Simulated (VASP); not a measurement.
# Atoms in TaN

TaN, cubic, space group Fm3̄m (No. 225); a = 4.398 Å. This is the relaxed structure, by r²SCAN with rVV10 dispersion in VASP.

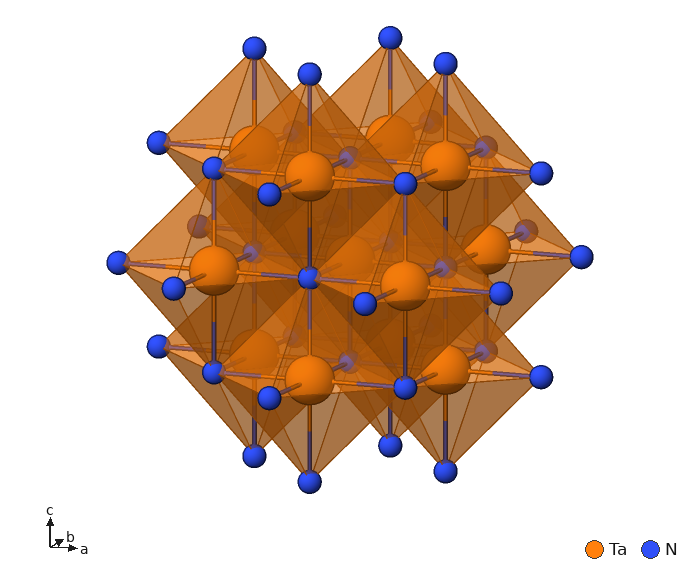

The Ta atoms sit inside the shaded polyhedra. Thin lines mark the conventional cell. Atoms beyond the cell are drawn where they complete the neighbours of those inside.

Each Ta has six N neighbours, 2.20 Å away, at the corners of a regular octahedron. The TaN₆ octahedra share edges and corners with one another. Each N is bound to six Ta. Taken together, the bonds run through the whole crystal in three dimensions.

With 4 formula units in a cell of 85.1 Å³ the density is 15.22 g/cm³.

The run (VASP, cell relaxation, r2SCAN+rVV10, TaN, 2 atoms, k-mesh 18×18×18, cutoff 520 eV) took 4.4 min on 8 MPI ranks of Intel Xeon Platinum 8488C (Sapphire Rapids), shared host.
